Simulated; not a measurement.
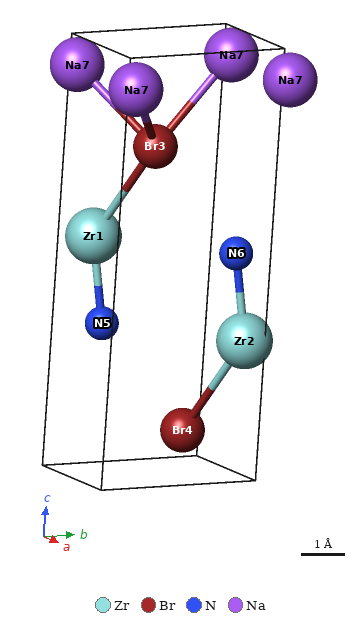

The input geometry (ball-and-stick view of the reduced cell, seen slightly off an axis; atoms are numbered from 1 in the order of the input).

**Run report: NaZr2Br2N2, single-point calculation**

The run: single-point calculation of NaZr2Br2N2 (7 atoms in the cell). Method and program: DFT, PBE, dispersion d3bj, plane waves, PAW, no spin polarisation.

The structure derives from a Materials Project entry. Figures and captions count atoms from 1; the log counts them from 0 in places.

### What the program printed
```
Warning: basis.ecutwfc = 420 eV is below the records' recommended 870 eV, and the density's cutoff is lower with it unless basis.ecutrho_ratio is high enough to keep the records' density cutoff: compare with a run at a higher cutoff
basis.fft_grid_basis auto: the FFT boxes are laid along the combinations [[1, 0, -1], [0, 1, -1], [0, 0, 1]] of the cell's own vectors, 3.718, 3.718 and 10.891 Å long. The dense box has 30×30×90 points. Along the cell's own vectors, as sized, it would have 90×90×90, 9.00 times as many. basis.fft_grid_basis: typed keeps the cell's own vectors: state it where this run's energies or levels are differenced outside the engine with another run's, or held beside a run that keeps those vectors.
Engine: dft, x86_64-unknown-linux-gnu
Pseudopotentials: kind: paw
Pseudopotential: Zr, paw, valence charge 12, recommended cutoff 420 eV (normal), Zr.paw
Pseudopotential: Br, paw, valence charge 17, recommended cutoff 680 eV (normal), Br.paw
Pseudopotential: N, paw, valence charge 5, recommended cutoff 870 eV (normal), N.paw
Pseudopotential: Na, paw, valence charge 9, recommended cutoff 700 eV (normal), Na.paw
Functional definition: PBE
  parameter kappa = 0.804
  parameter beta = 0.06672455060314922
  exchange = pbe_x(kappa = kappa, mu = beta*pi^2/3)
  correlation = pbe_c(beta = beta)
Crystal: 7 atoms, lattice volume = 127.863 Å³
Basis set: ecut = 420 eV, 2489 PW (Γ), FFT grids on a1−a3, a2−a3, a3, exchange–correlation on 60×60×180 points (8 copies of the dense FFT grid, shifted against one another)
Bands: 47, of which v1, the nominal top of the filled ones, is band 39 counted from 1 (38 counted from 0)
Symmetry: 2 space group operations
Space group: Cm (ITA 8), of the structure as read, at distance tolerance 5.0e-5 Å
k-points: 282 of 1000 (time reversal used)
Non-local potential: Zr, projectors of the file, l = 0: 3, l = 1: 3, l = 2: 3, l = 3: 2
Non-local potential: Br, projectors of the file, l = 0: 2, l = 1: 2, l = 2: 3, l = 3: 1
Non-local potential: N, projectors of the file, l = 0: 2, l = 1: 2, l = 2: 1, l = 3: 1
Non-local potential: Na, projectors of the file, l = 0: 2, l = 1: 2, l = 2: 2, l = 3: 1
PAW form: soft (Blöchl's): semilocal exchange-correlation on the pseudo side does not see the compensation charge
PAW one-centre angular grid: Zr, 590 points (default); XC on 64 Gauss nodes
PAW one-centre angular grid: Br, 590 points (default); XC on 64 Gauss nodes
PAW one-centre angular grid: N, 194 points (default); XC on 64 Gauss nodes
PAW one-centre angular grid: Na, 194 points (default); XC on 64 Gauss nodes
Initial density: superposition of atomic densities (chi_scale 0.1, normalization cell, long waves 36 % of neutral atoms (reshape's long-wave potential 1.36 eV rms, cloud 2.95 Å wide))
Initial wavefunctions: pseudopotential atomic-orbital guess
Functional: x = pbe(κ = 0.804, μ = 0.2195149727645171), c = pbe(β = 0.06672455060314922)
SCF iter   1: F=—  HF=-22933.141604 eV  |F-HF|=—  |Δ(HF+E_count)|=         —  Δρ=2.03e-1  dr2=4.29e2  ethr=3.10e-3  ⟨swp⟩=6.4  Hψ=51915  notcnv=0
preconditioner: auto → Kerker (q_TF=auto, 2.507 Å⁻¹)  [metal: Δε(μ)=0.005 eV  Ē_g=6.885 eV  σ=0.100 eV  W_gap=0.03  n_scr=44 (ndim 8)  ℏωp=17.7 eV  f_vac=0.003  D(μ)=9.89/eV (n_scr^D=108)]
SCF iter   2: F=—  HF=-22914.083443 eV  |F-HF|=—  |Δ(HF+E_count)|=    1.91e1  Δρ=8.84e-2  dr2=8.96e1  ethr=3.10e-3  ⟨swp⟩=3.0  Hψ=29652  notcnv=0  defer=584
SCF iter   3: F=—  HF=-22908.888710 eV  |F-HF|=—  |Δ(HF+E_count)|=    5.19e0  Δρ=3.03e-2  dr2=9.17e0  ethr=3.10e-3  ⟨swp⟩=3.0  Hψ=24094  notcnv=0  defer=637
SCF iter   4: F=—  HF=-22907.946726 eV  |F-HF|=—  |Δ(HF+E_count)|=   9.42e-1  Δρ=1.40e-2  dr2=3.43e0  ethr=3.10e-3  ⟨swp⟩=2.7  Hψ=17829  notcnv=0  defer=735
SCF iter   5: F=—  HF=-22907.587976 eV  |F-HF|=—  |Δ(HF+E_count)|=   3.59e-1  Δρ=9.65e-3  dr2=1.66e0  ethr=3.10e-3  ⟨swp⟩=2.5  Hψ=15310  notcnv=0  defer=720
SCF iter   6: F=—  HF=-22907.358846 eV  |F-HF|=—  |Δ(HF+E_count)|=   2.29e-1  Δρ=6.59e-3  dr2=5.91e-1  ethr=2.15e-3  ⟨swp⟩=2.4  Hψ=16306  notcnv=0  defer=799
SCF iter   7: F=—  HF=-22907.248714 eV  |F-HF|=—  |Δ(HF+E_count)|=   1.10e-1  Δρ=2.92e-3  dr2=9.65e-2  ethr=7.68e-4  ⟨swp⟩=3.6  Hψ=17579  notcnv=0  defer=761
SCF iter   8: F=—  HF=-22907.231329 eV  |F-HF|=—  |Δ(HF+E_count)|=   1.74e-2  Δρ=1.45e-3  dr2=2.15e-2  ethr=1.25e-4  ⟨swp⟩=2.2  Hψ=16641  notcnv=0  defer=757
SCF iter   9: F=—  HF=-22907.226865 eV  |F-HF|=—  |Δ(HF+E_count)|=   4.46e-3  Δρ=3.13e-4  dr2=2.52e-4  ethr=2.80e-5  ⟨swp⟩=2.7  Hψ=17063  notcnv=0  defer=755
SCF iter  10: F=—  HF=-22907.226958 eV  |F-HF|=—  |Δ(HF+E_count)|=   9.26e-5  Δρ=1.59e-4  dr2=1.00e-4  ethr=3.27e-7  ⟨swp⟩=2.1  Hψ=24710  notcnv=0  defer=739
SCF iter  11: F=—  HF=-22907.226950 eV  |F-HF|=—  |Δ(HF+E_count)|=   7.54e-6  Δρ=6.00e-5  dr2=8.01e-6  ethr=1.30e-7  ⟨swp⟩=2.0  Hψ=16176  notcnv=0  defer=739
SCF iter  12: F=—  HF=-22907.226961 eV  |F-HF|=—  |Δ(HF+E_count)|=   1.04e-5  Δρ=2.00e-5  dr2=1.10e-6  ethr=1.04e-8  ⟨swp⟩=2.0  Hψ=18545  notcnv=0  defer=741
SCF iter  13: F=—  HF=-22907.226961 eV  |F-HF|=—  |Δ(HF+E_count)|=   7.05e-8  Δρ=1.02e-5  dr2=1.96e-7  ethr=1.43e-9  ⟨swp⟩=2.0  Hψ=18008  notcnv=0  defer=741
SCF iter  14: F=-22907.226961 eV  HF=-22907.226961 eV  |F-HF|=1.61e-8  |Δ(HF+E_count)|=   4.45e-9  Δρ=4.70e-6  dr2=3.98e-8  ethr=1.30e-10  ⟨swp⟩=12.2  Hψ=65302  notcnv=0
SCF 1 converged in 14 iterations: F = -22907.226961 eV  dr2 = 3.98e-8
  greatest PAW one-centre occupation: 0.998 electrons in one spin orbital (limit 2), on the Br atom at site 2 (counted from 0), in its partial waves of l = 2
```

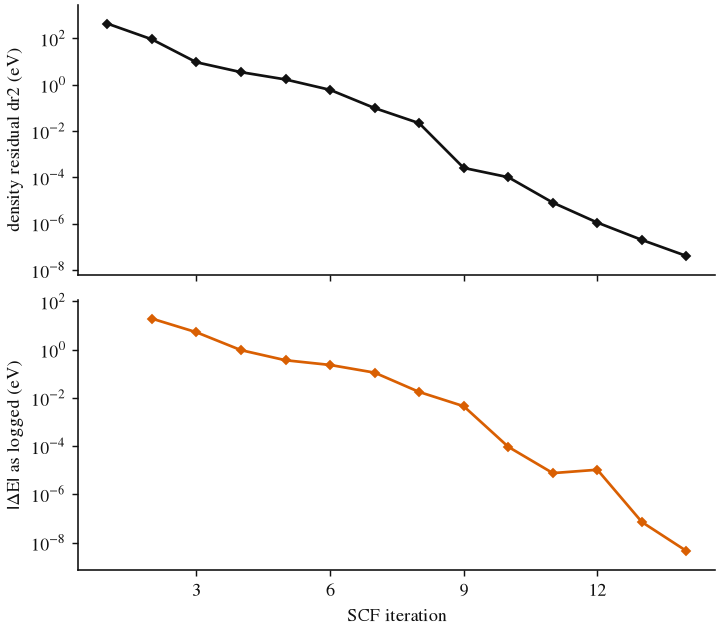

Convergence of the self-consistent field: density residual dr2 and size of the energy change against the SCF iteration. The residual falls at every step.

```
SCF converged after 14 iterations
Free energy (F): -22907.226961 eV
Harris-Foulkes:  -22907.226961 eV  (|F-HF|=1.61e-8)
Internal energy: -22907.214041 eV  (E = F + TS)
E sigma→0 (E₀):  -22907.220501 eV
Entropy (-TS):   -0.012920 eV (-1.846 meV/atom)
Fermi energy:    11.959113 eV
--- Per-component energies (eV) ---
  E_band       = -1409.679252
  E_kinetic    = 1735.218725
  E_local      = -9402.995813  (includes V_loc(G=0)·N_el)
  E_nonlocal   = -721.193498
  E_hartree    = 3230.983719
  E_xc         = -987.234423
  E_vxc        = -1007.770036  (∫ρ·V_xc dr)
  E_paw        = -9576.639933  (= ΣΔE_a)
  E_vpaw       = 1525.088257  (= ΣTr[D̂ρ^β])
  E_aug_tail   = -0.000321  (compensation charges beyond the density's cutoff)
  E_ewald      = -7183.152414
  E_disp       = -2.200084  (pairwise vdW)
  E_smearing   = -0.012920  (= −TS)
  E_closure    = -0.000000  (closes the sum)
  Σ components = -22907.226961   (vs F -22907.226961, Δ=0.00e0)
--- Forces (eV/Å), atoms counted from 1 ---
  atom   1  Zr     0.00000000    -0.00039839     0.04725575
  atom   2  Zr    -0.00000000    -0.00007222    -0.04670418
  atom   3  Br     0.00000000    -0.00009124    -0.00839419
  atom   4  Br    -0.00000000     0.00012619     0.00499028
  atom   5  N      0.00000000     0.00168289    -0.01894602
  atom   6  N     -0.00000000    -0.00123577     0.02351391
  atom   7  Na     0.00000000    -0.00001142    -0.00177007
  max |Σ_I F_I| component: 5.45e-5 eV/Å
--- Stress (GPa, compression-positive) ---
        0.220681      -0.000000       0.000000
       -0.000000       0.227353      -0.009506
        0.000000      -0.009506       0.142068
  P = ⅓ Tr σ = 0.1967 GPa (1.967 kbar)
--- Band table (eV; the first three rows and the last of 282) ---
  k-point 0: bands = ["-51.3961", "-51.3913", "-51.3859", "-51.3858", "-51.3820", "-51.3819", "-51.3500", "-51.3500", "-51.3461", "-51.3461", "-42.2361", "-38.3327", "-38.2327", "-16.8466", "-16.3335", "-16.3335", "-16.3034", "-16.1739", "-16.1738", "-14.1004", "-14.1002", "-14.0884", "-5.7698", "-5.5932", "-3.7077", "-3.5539", "5.0657", "5.7003", "5.9349", "5.9359", "6.1578", "6.1582", "7.1172", "7.9921", "7.9924", "8.0153", "8.0154", "8.9704", "12.2809", "12.3379", "12.3388", "12.6656", "13.7645", "13.7663", "13.9329", "15.6253", "16.1262"]
  k-point 1: bands = ["-51.3965", "-51.3922", "-51.3867", "-51.3864", "-51.3826", "-51.3825", "-51.3492", "-51.3490", "-51.3452", "-51.3451", "-42.2360", "-38.3287", "-38.2330", "-16.8431", "-16.4211", "-16.3439", "-16.2551", "-16.1972", "-16.1767", "-14.1018", "-14.0988", "-14.0919", "-5.7166", "-5.5543", "-3.6380", "-3.4896", "5.0584", "5.4693", "6.0310", "6.1027", "6.1983", "6.2998", "7.1196", "7.5727", "7.6705", "7.8956", "7.9594", "8.8905", "12.3057", "12.3950", "12.6657", "12.9885", "13.8152", "13.9322", "14.2445", "15.8637", "16.1983"]
  k-point 2: bands = ["-51.3967", "-51.3929", "-51.3875", "-51.3869", "-51.3837", "-51.3823", "-51.3496", "-51.3491", "-51.3456", "-51.3450", "-42.2356", "-38.3177", "-38.2344", "-16.8375", "-16.5480", "-16.3703", "-16.2584", "-16.2254", "-16.1848", "-14.1121", "-14.1020", "-14.0914", "-5.5762", "-5.4500", "-3.4574", "-3.3251", "5.0604", "5.2625", "6.0227", "6.2591", "6.2965", "6.6919", "6.7407", "7.0033", "7.3405", "7.6774", "7.8224", "8.5938", "12.2308", "12.4841", "13.4905", "13.7208", "13.9173", "14.2411", "14.8110", "15.7904", "15.9349"]
  k-point 281: bands = ["-51.3997", "-51.3955", "-51.3886", "-51.3886", "-51.3831", "-51.3830", "-51.3515", "-51.3515", "-51.3474", "-51.3474", "-42.2361", "-38.3327", "-38.2327", "-16.8467", "-16.3335", "-16.3335", "-16.3034", "-16.1739", "-16.1738", "-14.1064", "-14.1062", "-14.1012", "-5.7240", "-5.6453", "-3.6953", "-3.5581", "4.8689", "5.9332", "5.9341", "5.9423", "6.1498", "6.1503", "7.2924", "7.9291", "7.9291", "8.0796", "8.0801", "8.5633", "12.2768", "12.3420", "12.3429", "13.5342", "13.7388", "13.7404", "13.9706", "14.0428", "17.1664"]
```

This output came from the following input.

### Input file
```yaml
crystal:
  lattice:
    - [1.8594342059, 1.0753741401, 10.6787041444]
    - [-1.8594342059, 1.0753741401, 10.6787041444]
    - [0.0, -2.1443814584, 10.6781368331]
  atoms:
    - { symbol: Zr, position: [0.8341210693, 0.8341210693, 0.8686953142] }
    - { symbol: Zr, position: [0.0953489609, 0.0953489609, 0.1295381684] }
    - { symbol: Br, position: [0.5729152662, 0.5729152662, 0.6073107209] }
    - { symbol: Br, position: [0.3565980246, 0.3565980246, 0.3909985508] }
    - { symbol: "N", position: [0.7675640639, 0.7675640639, 0.8019243486] }
    - { symbol: "N", position: [0.1618949649, 0.1618949649, 0.1963205285] }
    - { symbol: Na, position: [0.9647631644, 0.9647631644, -0.0008413766] }
basis:
  ecutwfc: 420
kpoints:
  mp_grid: { grid: [10, 10, 10] }
hamiltonian:
  xc: pbe
  dispersion: d3bj
  pseudopotentials: { kind: paw, source: dft }
scf:
  occupations: { method: gaussian, width: 0.1 }
output:
  forces: true
  eigenvalues: true
  stress: true
```

Run as:
```bash
dft run input.yaml --threads 2 --pin off --max-ram 5120MiB --backend cpu --events-out ev --progress --plain --runs-dir out
```

### Summary

| quantity | value |
| --- | --- |
| outcome | converged |
| space group (tolerance 0.01 Å) | R-3m (166) |
| electrons treated | 77 |
| free energy | −22907.2270 eV |
| Fermi energy | 11.959 eV |
| gap on the k-point mesh | none (metallic) |
| pressure | 0.20 GPa |
| largest force (length of the vector) | 0.047 eV/Å |
| hardware | 2 threads of Intel Xeon (Sapphire Rapids), 16 GiB of memory available, shared host |
| wall time | 81 s (CPU time 2.7 min) |
| peak memory | 1.3 GiB |

### Notes

Settings chosen away from the usual ones: hamiltonian.pseudopotentials set to {"kind": "paw", "source": "dft"}. These settings are looser than, or depart from, a standard set-up, so the numbers are not reference values for this system. The program warns: the cutoff is below the recommended one. The cell holds an odd number of electrons but the run has no spin polarisation, so it comes out as a metal.
